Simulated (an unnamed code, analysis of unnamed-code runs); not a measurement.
# Local vibrational mode of the U centre (hydride ion on a halide site) in CsI (PBE)

How near does this set-up come to the measured local vibrational mode? Subject: U centre (hydride ion on a halide site) in CsI. Set-up: PBE, 54-site cell, PBE lattice, 420 eV, k: the single point 1/4 1/4 1/4, the defect atoms alone displaced. The model is a cell of 54 host atoms with 1 I taken out and 1 H put in. The frequencies come from the force constants of the defect atoms alone, with every neighbour held at rest.

What was measured. Threefold local mode of H-: 283 cm⁻¹, by infrared absorption (4.2-77 K) (quoted in “Electronic Absorption and Internal and External Vibrational Data of Atomic and Molecular Ions Doped in Alkali Halide Crystals (NSRDS-NBS 52)”, 1974, S. C. Jain, A. V. R. Warrier, S. K. Agarwal, quoting earlier work (1969)). The runs below try to reproduce this.

Main program and level: unnamed code; plane-wave PAW DFT, PBE; relaxation of all atoms of a defect supercell.

## Step 1: Set-up

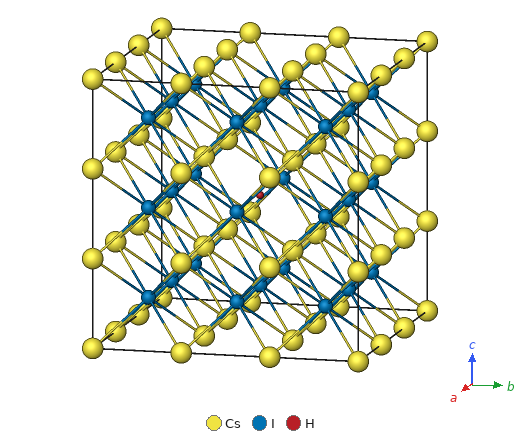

The starting structure, seen slightly off an axis (caesium yellow, iodine blue, hydrogen red). Some periodic images of atoms are drawn too.

The cell holds 54 atoms: 27 Cs, 26 I and 1 H. Cell: a = 13.998 Å, b = 13.998 Å, c = 13.998 Å, α = 90.0°, β = 90.0°, γ = 90.0°. It derives from CsI (space group Pm-3m). Nearest the centre at fractional (0.500, 0.500, 0.500): H28 at 0.00 Å, Cs27 at 4.04 Å, Cs29 at 4.04 Å, Cs53 at 4.04 Å, Cs47 at 4.04 Å, Cs45 at 4.04 Å, Cs35 at 4.04 Å, Cs33 at 4.04 Å.

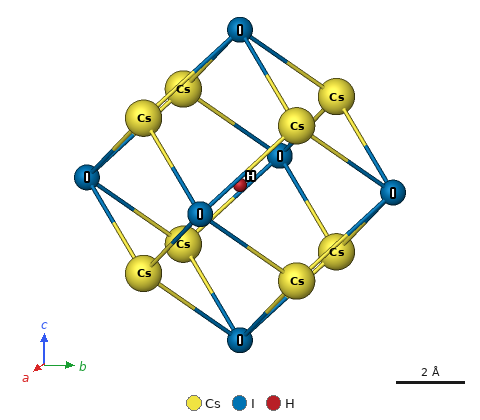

The atoms within 5 Å of the centre.

The host's primitive cell comes from a first run (plane-wave PAW DFT, PBE; relaxation of the host's cell and atoms): vectors of 4.666, 4.666 and 4.666 Å. That is 50.79 Å³ an atom, 6.7 % over the diffraction cell's volume. The supercell is built on it.

## Step 2: Relaxation, charge 0

Every later number rests on the structure around the defect, so the atoms are relaxed at the host's lattice first.

The input, relax/input.yaml:

```yaml
relax:
  f_tol: 0.01
  max_steps: 80
  escape_saddle: false
crystal:
  lattice:
    - [13.99806777, 0.0, 0.0]
    - [0.0, 13.99806777, 0.0]
    - [0.0, 0.0, 13.99806777]
  atoms:
    - { symbol: Cs, position: [0.0, 0.0, 0.0] }
    - { symbol: I, position: [0.166666667, 0.166666667, 0.166666667] }
    - { symbol: Cs, position: [0.0, 0.0, 0.333333333] }
    - { symbol: I, position: [0.166666667, 0.166666667, 0.5] }
    - { symbol: Cs, position: [0.0, 0.0, 0.666666667] }
    - { symbol: I, position: [0.166666667, 0.166666667, 0.833333333] }
    - { symbol: Cs, position: [0.0, 0.333333333, 0.0] }
    - { symbol: I, position: [0.166666667, 0.5, 0.166666667] }
    - { symbol: Cs, position: [0.0, 0.333333333, 0.333333333] }
    - { symbol: I, position: [0.166666667, 0.5, 0.5] }
    - { symbol: Cs, position: [0.0, 0.333333333, 0.666666667] }
    - { symbol: I, position: [0.166666667, 0.5, 0.833333333] }
    - { symbol: Cs, position: [0.0, 0.666666667, 0.0] }
    - { symbol: I, position: [0.166666667, 0.833333333, 0.166666667] }
    - { symbol: Cs, position: [0.0, 0.666666667, 0.333333333] }
    - { symbol: I, position: [0.166666667, 0.833333333, 0.5] }
    - { symbol: Cs, position: [0.0, 0.666666667, 0.666666667] }
    - { symbol: I, position: [0.166666667, 0.833333333, 0.833333333] }
    - { symbol: Cs, position: [0.333333333, 0.0, 0.0] }
    - { symbol: I, position: [0.5, 0.166666667, 0.166666667] }
    - { symbol: Cs, position: [0.333333333, 0.0, 0.333333333] }
    - { symbol: I, position: [0.5, 0.166666667, 0.5] }
    - { symbol: Cs, position: [0.333333333, 0.0, 0.666666667] }
    - { symbol: I, position: [0.5, 0.166666667, 0.833333333] }
    - { symbol: Cs, position: [0.333333333, 0.333333333, 0.0] }
    - { symbol: I, position: [0.5, 0.5, 0.166666667] }
    - { symbol: Cs, position: [0.333333333, 0.333333333, 0.333333333] }
    - { symbol: H, position: [0.5, 0.5, 0.5] }
    - { symbol: Cs, position: [0.333333333, 0.333333333, 0.666666667] }
    - { symbol: I, position: [0.5, 0.5, 0.833333333] }
    - { symbol: Cs, position: [0.333333333, 0.666666667, 0.0] }
    - { symbol: I, position: [0.5, 0.833333333, 0.166666667] }
    - { symbol: Cs, position: [0.333333333, 0.666666667, 0.333333333] }
    - { symbol: I, position: [0.5, 0.833333333, 0.5] }
    - { symbol: Cs, position: [0.333333333, 0.666666667, 0.666666667] }
    - { symbol: I, position: [0.5, 0.833333333, 0.833333333] }
    - { symbol: Cs, position: [0.666666667, 0.0, 0.0] }
    - { symbol: I, position: [0.833333333, 0.166666667, 0.166666667] }
    - { symbol: Cs, position: [0.666666667, 0.0, 0.333333333] }
    - { symbol: I, position: [0.833333333, 0.166666667, 0.5] }
    - { symbol: Cs, position: [0.666666667, 0.0, 0.666666667] }
    - { symbol: I, position: [0.833333333, 0.166666667, 0.833333333] }
    - { symbol: Cs, position: [0.666666667, 0.333333333, 0.0] }
    - { symbol: I, position: [0.833333333, 0.5, 0.166666667] }
    - { symbol: Cs, position: [0.666666667, 0.333333333, 0.333333333] }
    - { symbol: I, position: [0.833333333, 0.5, 0.5] }
    - { symbol: Cs, position: [0.666666667, 0.333333333, 0.666666667] }
    - { symbol: I, position: [0.833333333, 0.5, 0.833333333] }
    - { symbol: Cs, position: [0.666666667, 0.666666667, 0.0] }
    - { symbol: I, position: [0.833333333, 0.833333333, 0.166666667] }
    - { symbol: Cs, position: [0.666666667, 0.666666667, 0.333333333] }
    - { symbol: I, position: [0.833333333, 0.833333333, 0.5] }
    - { symbol: Cs, position: [0.666666667, 0.666666667, 0.666666667] }
    - { symbol: I, position: [0.833333333, 0.833333333, 0.833333333] }
basis:
  ecutwfc: 420
  xc_grid: 2
hamiltonian:
  xc: pbe
kpoints:
  mp_grid: { grid: [1, 1, 1], shift: [0.25, 0.25, 0.25] }
scf:
  occupations: { method: fermi_dirac, width: 0.01 }
  max_iter: 120
output:
  forces: true
checkpoint:
  write: "../relax.run"
  compress: false
  write_wavefunctions: true
  write_every: 100000
```

Started as:

```
$ dft run input.yaml --threads 2 --pin off --max-ram 4710MiB --backend cpu --events-out ev --progress --plain --runs-dir out
```

Numbers of over 12 decimals in the logs are rounded to 6 here.

The log of the run:

```text
[... repeated set-up lines and file paths are left out, and long positions are rounded to six places ...]
projector tables: rebuilt, as memory chose (as under --projector-tables rebuilt)
Engine: dft, aarch64-unknown-linux-gnu
Pseudopotentials: kind: paw
Pseudopotential: Cs, paw, valence charge 9, recommended cutoff 420 eV (normal), Cs.paw
Pseudopotential: I, paw, valence charge 17, recommended cutoff 420 eV (normal), I.paw
Pseudopotential: H, paw, valence charge 1, recommended cutoff 420 eV (normal), H.paw
Functional definition: PBE
  parameter kappa = 0.804
  parameter beta = 0.066725
  exchange = pbe_x(kappa = kappa, mu = beta*pi^2/3)
  correlation = pbe_c(beta = beta)
Crystal: 54 atoms, lattice volume = 2742.864 Å³
Basis set: ecut = 420 eV, 53715 PW (Γ), exchange–correlation on 192×192×192 points (8 copies of the dense FFT grid, shifted against one another)
Bands: 412, of which v1, the nominal top of the filled ones, is band 343 counted from 1 (342 counted from 0)
Symmetry: 12 space group operations
k-points: 1
Non-local potential: Cs, projectors of the file, l = 0: 3, l = 1: 2, l = 2: 2, l = 3: 2
Non-local potential: I, projectors of the file, l = 0: 2, l = 1: 2, l = 2: 2, l = 3: 2
Non-local potential: H, projectors of the file, l = 0: 2, l = 1: 1
PAW form: soft (Blöchl's): semilocal exchange-correlation on the pseudo side does not see the compensation charge
PAW one-centre angular grid: Cs, 194 points (default); XC on 64 Gauss nodes
PAW one-centre angular grid: I, 590 points (default); XC on 64 Gauss nodes
PAW one-centre angular grid: H, 110 points (default); XC on 64 Gauss nodes
Initial density: superposition of atomic densities (neutral atoms: chi_scale 0, normalization atom), corrected by the library's trained network
Initial wavefunctions: pseudopotential atomic-orbital guess
Functional: x = pbe(κ = 0.804, μ = 0.219515), c = pbe(β = 0.066725)
SCF iter   1: F=—  HF=-348542.133222 eV  |F-HF|=—  |Δ(HF+E_count)|=         —  Δρ=1.80e-3  dr2=3.98e-1  ethr=1.77e-3  ⟨swp⟩=20.0  Hψ=2185  notcnv=0  defer=25
preconditioner: auto → Resta (q_TF=auto, 2.166 Å⁻¹)  ε∞=2.8  [insulator: Δε(μ)=3.464 eV  Ē_g=10.289 eV  σ=0.010 eV  W_gap=1.00  n_scr=460 (ndim 8)  ℏωp=13.7 eV  f_vac=0.047  D(μ)=0.00/eV (n_scr^D=0)  ε∞_Penn≈2.8]
SCF iter   2: F=—  HF=-348542.027097 eV  |F-HF|=—  |Δ(HF+E_count)|=   1.06e-1  Δρ=7.49e-4  dr2=1.03e-1  ethr=5.80e-5  ⟨swp⟩=5.0  Hψ=828  notcnv=0  defer=63
SCF iter   3: F=—  HF=-348542.003775 eV  |F-HF|=—  |Δ(HF+E_count)|=   2.33e-2  Δρ=5.37e-4  dr2=1.55e-2  ethr=1.50e-5  ⟨swp⟩=4.0  Hψ=495  notcnv=0  defer=63
SCF iter   4: F=—  HF=-348542.004727 eV  |F-HF|=—  |Δ(HF+E_count)|=   9.52e-4  Δρ=1.84e-4  dr2=1.91e-3  ethr=2.27e-6  ⟨swp⟩=2.0  Hψ=698  notcnv=0  defer=63
SCF iter   5: F=—  HF=-348542.006492 eV  |F-HF|=—  |Δ(HF+E_count)|=   1.76e-3  Δρ=5.28e-5  dr2=9.73e-5  ethr=2.78e-7  ⟨swp⟩=4.0  Hψ=733  notcnv=0  defer=63
SCF iter   6: F=—  HF=-348542.006637 eV  |F-HF|=—  |Δ(HF+E_count)|=   1.45e-4  Δρ=1.41e-5  dr2=7.37e-6  ethr=1.42e-8  ⟨swp⟩=3.0  Hψ=593  notcnv=0  defer=63
SCF iter   7: F=-348542.006645 eV  HF=-348542.006645 eV  |F-HF|=1.70e-7  |Δ(HF+E_count)|=   8.10e-6  Δρ=2.97e-6  dr2=3.77e-7  ethr=3.64e-10  ⟨swp⟩=5.0  Hψ=1315  notcnv=0
SCF 1 converged in 7 iterations: F = -348542.006645 eV  dr2 = 3.77e-7
  greatest PAW one-centre occupation: 0.999 electrons in one spin orbital (limit 2), on the I atom at site 17 (counted from 0), in its partial waves of l = 2
relax step   1: F+E_penalty+E_count = -348542.00664497 eV  Δ(F+E_penalty+E_count) = +0.000e0 eV  max|allowed force component| = 6.313e-2 eV/Å  Δτ_max = 0.0000 Å  (7 SCF iters, dr2 threshold 2.50e-6 eV, accepted)
[... the SCF cycles and remarks between the steps are left out from here to the last step ...]
relax step   2: F+E_penalty+E_count = -348542.03592726 eV  Δ(F+E_penalty+E_count) = -2.928e-2 eV  max|allowed force component| = 3.901e-2 eV/Å  Δτ_max = 0.0412 Å  (6 SCF iters, dr2 threshold 2.49e-7 eV, accepted)
SCF iter   1: F=—  HF=-348542.090081 eV  |F-HF|=—  |Δ(HF+E_count)|=         —  Δρ=1.20e-3  dr2=1.10e-1  ethr=1.68e-4  ⟨swp⟩=8.0  Hψ=904  notcnv=0  defer=51
SCF iter   2: F=—  HF=-348542.060875 eV  |F-HF|=—  |Δ(HF+E_count)|=   2.92e-2  Δρ=5.12e-4  dr2=1.48e-2  ethr=1.60e-5  ⟨swp⟩=4.0  Hψ=596  notcnv=0  defer=63
SCF iter   3: F=—  HF=-348542.056777 eV  |F-HF|=—  |Δ(HF+E_count)|=   4.10e-3  Δρ=1.15e-4  dr2=4.10e-4  ethr=2.16e-6  ⟨swp⟩=4.0  Hψ=527  notcnv=0  defer=63
SCF iter   4: F=—  HF=-348542.056759 eV  |F-HF|=—  |Δ(HF+E_count)|=   1.77e-5  Δρ=2.64e-5  dr2=3.70e-5  ethr=5.98e-8  ⟨swp⟩=3.0  Hψ=563  notcnv=0  defer=63
SCF iter   5: F=—  HF=-348542.057703 eV  |F-HF|=—  |Δ(HF+E_count)|=   9.44e-4  Δρ=9.49e-6  dr2=2.90e-6  ethr=5.39e-9  ⟨swp⟩=2.0  Hψ=677  notcnv=0  defer=63
SCF iter   6: F=—  HF=-348542.057706 eV  |F-HF|=—  |Δ(HF+E_count)|=   2.39e-6  Δρ=2.73e-6  dr2=3.45e-7  ethr=4.22e-10  ⟨swp⟩=2.0  Hψ=662  notcnv=0  defer=63
SCF iter   7: F=-348542.057706 eV  HF=-348542.057706 eV  |F-HF|=1.01e-8  |Δ(HF+E_count)|=   1.46e-7  Δρ=8.39e-7  dr2=2.34e-8  ethr=1.46e-11  ⟨swp⟩=5.0  Hψ=1316  notcnv=0
SCF 3 converged in 7 iterations: F = -348542.057706 eV  dr2 = 2.34e-8
relax step   3: F+E_penalty+E_count = -348542.05770581 eV  Δ(F+E_penalty+E_count) = -2.178e-2 eV  max|allowed force component| = 6.361e-3 eV/Å  Δτ_max = 0.0735 Å  (7 SCF iters, accepted)
NSCF: frozen V_eff on 1 k-points
the band table was solved once a step of the walk had ended and its energy, with any forces and stress, was formed, with the checks that follow a solve (1939 applications of the Hamiltonian). They found nothing against the state; [...]
SCF converged after 7 iterations
Free energy (F): -348542.057706 eV
Harris-Foulkes:  -348542.057706 eV  (|F-HF|=1.01e-8)
Internal energy: -348542.057706 eV  (E = F + TS)
E sigma→0 (E₀):  -348542.057706 eV
Fermi energy:    5.986480 eV
--- Per-component energies (eV) ---
  E_band       = -11820.834121
  E_kinetic    = 8759.822169
  E_local      = -67062.841143  (includes V_loc(G=0)·N_el)
  E_nonlocal   = -1531.813070
  E_hartree    = 33108.817673
  E_xc         = -8051.812356
  E_vxc        = -6777.639306  (∫ρ·V_xc dr)
  E_paw        = -262043.800165  (= ΣΔE_a)
  E_vpaw       = -11425.997807  (= ΣTr[D̂ρ^β])
  E_aug_tail   = -0.001306  (compensation charges beyond the density's cutoff)
  E_ewald      = -51720.429508
  E_smearing   = -0.000000  (= −TS)
  E_closure    = -0.000000  (closes the sum)
  Σ components = -348542.057706   (vs F -348542.057706, Δ=0.00e0)
--- Forces (eV/Å), atoms counted from 1 ---
  atom   1  Cs     0.00000000     0.00000000    -0.00000000
  atom   2  I     -0.00636119    -0.00636119    -0.00636119
  [... 23 atoms left out ...]
  atom  26  I      0.00000281     0.00000281     0.00548510
  atom  27  Cs     0.00095407     0.00095407     0.00095407
  atom  28  H      0.00000000     0.00000000    -0.00000000
  atom  29  Cs     0.00096758     0.00096758    -0.00097938
  [... 3 atoms left out ...]
  atom  33  Cs     0.00096758    -0.00097938     0.00096758
  [... 1 atom left out ...]
  atom  35  Cs     0.00097938    -0.00096758    -0.00096758
  [... 9 atoms left out ...]
  atom  45  Cs    -0.00097938     0.00096758     0.00096758
  [... 1 atom left out ...]
  atom  47  Cs    -0.00096758     0.00097938    -0.00096758
  [... 3 atoms left out ...]
  atom  51  Cs    -0.00096758    -0.00096758     0.00097938
  [... 1 atom left out ...]
  atom  53  Cs    -0.00095407    -0.00095407    -0.00095407
  [... 1 atom left out ...]
  max |Σ_I F_I| component: 4.34e-18 eV/Å
--- Band table (eV) ---
  k-point 0: bands = ["-39.6321", "-39.6321", "-39.6321", "-39.6321", [... 404 left out ...] "9.4390", "9.4398", "9.4741", "9.4741"]
--- Relaxed structure (3 steps of the walk, 3 accepted, 0 SCFs on fresh bases) ---
  F+E_penalty+E_count = -348542.05770581 eV   max|allowed force component| = 6.361e-3 eV/Å
  atoms:
    - { symbol: Cs, position: [0, 0, 0] }
    - { symbol: I, position: [0.167436, 0.167436, 0.167436] }
    [... 23 atoms left out ...]
    - { symbol: I, position: [0.500007, 0.500007, 0.167950] }
    - { symbol: Cs, position: [0.338045, 0.338045, 0.338045] }
    - { symbol: H, position: [0.5, 0.5, 0.5] }
    - { symbol: Cs, position: [0.338069, 0.338069, 0.661943] }
    [... 3 atoms left out ...]
    - { symbol: Cs, position: [0.338069, 0.661943, 0.338069] }
    [... 1 atom left out ...]
    - { symbol: Cs, position: [0.338057, 0.661931, 0.661931] }
    [... 9 atoms left out ...]
    - { symbol: Cs, position: [0.661943, 0.338069, 0.338069] }
    [... 1 atom left out ...]
    - { symbol: Cs, position: [0.661931, 0.338057, 0.661931] }
    [... 3 atoms left out ...]
    - { symbol: Cs, position: [0.661931, 0.661931, 0.338057] }
    [... 1 atom left out ...]
    - { symbol: Cs, position: [0.661955, 0.661955, 0.661955] }
    [... 1 atom left out ...]
```

Wall time 5.7 min (2 threads of Arm Neoverse V2, shared host); peak memory 4.7 GiB; 11 min of CPU time.

Relaxation path:

| step | energy less that of the first step (eV) | largest force component (eV/Å) |
| --- | --- | --- |
| 1 | 0.0000 | 0.0631 |
| 2 | -0.0293 | 0.0390 |
| 3 | -0.0511 | 0.0064 |

The run keeps the 12 symmetry operations that it works with, so distortions that break them were not tested.

The atoms that moved most (Å):

| atom | dx | dy | dz | length |
| --- | --- | --- | --- | --- |
| Cs47 | -0.066 | 0.066 | -0.066 | 0.115 |
| Cs51 | -0.066 | -0.066 | 0.066 | 0.115 |
| Cs35 | 0.066 | -0.066 | -0.066 | 0.115 |
| Cs29 | 0.066 | 0.066 | -0.066 | 0.115 |
| Cs45 | -0.066 | 0.066 | 0.066 | 0.115 |
| Cs33 | 0.066 | -0.066 | 0.066 | 0.115 |
| Cs27 | 0.066 | 0.066 | 0.066 | 0.114 |
| Cs53 | -0.066 | -0.066 | -0.066 | 0.114 |

Neighbours of H28 at the end:

| atom | distance (Å) |
| --- | --- |
| Cs51 | 3.926 |
| Cs47 | 3.926 |
| Cs35 | 3.926 |
| Cs45 | 3.926 |
| Cs29 | 3.926 |
| Cs33 | 3.926 |
| Cs27 | 3.927 |
| Cs53 | 3.927 |

Read from the output:

```yaml
free_energy: -348542.0577 eV
```

The relaxation ends 0.9 meV an atom lower, with a largest force component of 0.0064 eV/Å.

## Step 3: Local vibrational modes

Small displacements give forces, and their differences give the force constants; the supercell sets the range that they can have.

Only the defect atoms are displaced.

This step: plane-wave PAW DFT, PBE; finite-displacement force constants among the atoms nearest to a defect, the others at rest.

The input, modes/input.yaml:

```yaml
crystal:
  lattice:
    - [13.99806777, 0.0, 0.0]
    - [0.0, 13.99806777, 0.0]
    - [0.0, 0.0, 13.99806777]
  atoms:
    - { symbol: Cs, position: [0.0, 0.0, 0.0] }
    - { symbol: I, position: [0.167435699, 0.167435699, 0.167435699] }
[... 7 atom lines left out ...]
    - { symbol: I, position: [0.167950231, 0.500007121, 0.500007121] }
[... 16 atom lines left out ...]
    - { symbol: Cs, position: [0.338045475, 0.338045475, 0.338045475] }
    - { symbol: H, position: [0.5, 0.5, 0.5] }
    - { symbol: Cs, position: [0.338068669, 0.338068669, 0.661942737] }
[... 3 atom lines left out ...]
    - { symbol: Cs, position: [0.338068669, 0.661942737, 0.338068669] }
    - { symbol: I, position: [0.499992879, 0.832049769, 0.499992879] }
    - { symbol: Cs, position: [0.338057263, 0.661931331, 0.661931331] }
[... 9 atom lines left out ...]
    - { symbol: Cs, position: [0.661942737, 0.338068669, 0.338068669] }
    - { symbol: I, position: [0.832049769, 0.499992879, 0.499992879] }
    - { symbol: Cs, position: [0.661931331, 0.338057263, 0.661931331] }
[... 3 atom lines left out ...]
    - { symbol: Cs, position: [0.661931331, 0.661931331, 0.338057263] }
[... 1 atom line left out ...]
    - { symbol: Cs, position: [0.661954525, 0.661954525, 0.661954525] }
    - { symbol: I, position: [0.832564301, 0.832564301, 0.832564301] }
basis:
  ecutwfc: 420
  xc_grid: 2
hamiltonian:
  xc: pbe
kpoints:
  mp_grid: { grid: [1, 1, 1], shift: [0.25, 0.25, 0.25] }
scf:
  occupations: { method: fermi_dirac, width: 0.01 }
  max_iter: 120
output: {}
checkpoint:
  read: "../relax.run"
phonons:
  supercell: [1, 1, 1]
  displaced_sites: [27]
```

The log of the run:

```text
[...]
projector tables: rebuilt, as memory chose (as under --projector-tables rebuilt)
[...]
Crystal: 54 atoms, lattice volume = 2742.864 Å³
Basis set: ecut = 420 eV, 53715 PW (Γ), exchange–correlation on 192×192×192 points (8 copies of the dense FFT grid, shifted against one another)
Bands: 412, of which v1, the nominal top of the filled ones, is band 343 counted from 1 (342 counted from 0)
[... 1 set-up line as in the run before ...]
k-points: 1
[...]
Stability of the state it starts from, as read at its close in the unpolarized treatment: not read negative (Ritz values of 1 − χ₀K, real part plus size of imaginary part, from 0.97 to 1.5, by its mixing steps under the symmetry group of the SCF that read it)
[...]
iter 1 solved again at ethr=3.46e-12 eV; its pass at ethr=3.10e-3 eV (dr2=2.37e-8 eV) is discarded
[...]
[... 1 atom left out ...]
  max |Σ_I F_I| component: 3.47e-18 eV/Å
--- Band table (eV) ---
[...]
--- Phonons: 1 displaced member + reference (amplitude 0.0025 Å, Σ member SCF iterations 7) ---
  symmetry images taken by strict's conditions (phonons.symmetry_images: auto; settled by no image being taken that strict refuses)
  force constants formed among 1 of 54 sites (H 27); the other 53 at rest. The modes move the named sites alone.
  the frequencies, the zero-point energy and the sums are of the block with the acoustic sum rule laid on its rows. Row sums over every site: 3.1e-4 eV/Å² at the most
  transpose residual: 1.4e-20 eV/Å²
  largest component of a force at the reference: 4.2e-30 eV/Å on a named site, 6.3e-3 eV/Å on a site at rest
  frequencies among the named sites at Γ of the cell (cm⁻¹): 178.30 178.63 178.63
  unstable modes among the named sites: 0
  frequencies as built, with no sum rule (cm⁻¹): 178.58 178.84 178.84
  zero-point energy: 0.033200 eV/cell   skipped modes (ω ≤ 0): 0
  not written: the harmonic force-constant file, the file of eigenvectors (these modes' are written with the force constants), the density of states and the dispersion, which are of every site
[key lines of the parts left out:]
SCF converged after 5 iterations
Free energy (F): -348542.057706 eV
Fermi energy:    5.986451 eV
```

It took 4.1 min on 2 threads; peak memory 4.5 GiB.

This step gave:

| Property | Result |
| --- | --- |
| free energy | -348542.0577 eV |

The modes with the largest weight on the probed atoms (the light atom of a pair), for the masses of each isotope. Modes of the displaced atoms (local only where they lie over the host's phonons):

| isotopes | mode (cm⁻¹) | share of the defect atoms |
| --- | --- | --- |
| H | 178.6 | 1 |
| H | 178.6 | 1 |
| H | 178.3 | 1 |
| D | 126.4 | 1 |
| D | 126.4 | 1 |
| D | 126.1 | 1 |

## Step 4: Summary of results

```
distance from the defect atom to its nearest neighbour : 3.926 Å
threefold local mode of H-                             : 179 cm⁻¹
threefold local mode of D-                             : 126 cm⁻¹
time of the whole chain                                : 9.9 min on 2 threads
```

Threefold local mode of H-: computed 179 cm⁻¹, measured 283 cm⁻¹; 104 cm⁻¹ (37 %) below the measurement. With its neighbours held rigid the defect atom loses their recoil, which lowers a mode in which they move against it. The ion's well is wide, so the mode is sensitive to the lattice constant, one possible source of the difference.

[Logs are printed without paths, hosts, clocks, repeated set-up lines and the standing remarks that a program may print on its own settings, such as how far it seeks lower states.]

[Hosts, paths, dates, database ids (printed as entryN), source tags and the programs' standing remarks are cut or masked in the printed files.]

[For some hosts the program warned that the k-mesh of the response run may be too coarse for force constants and the static dielectric constant; such warnings are not shown here.]
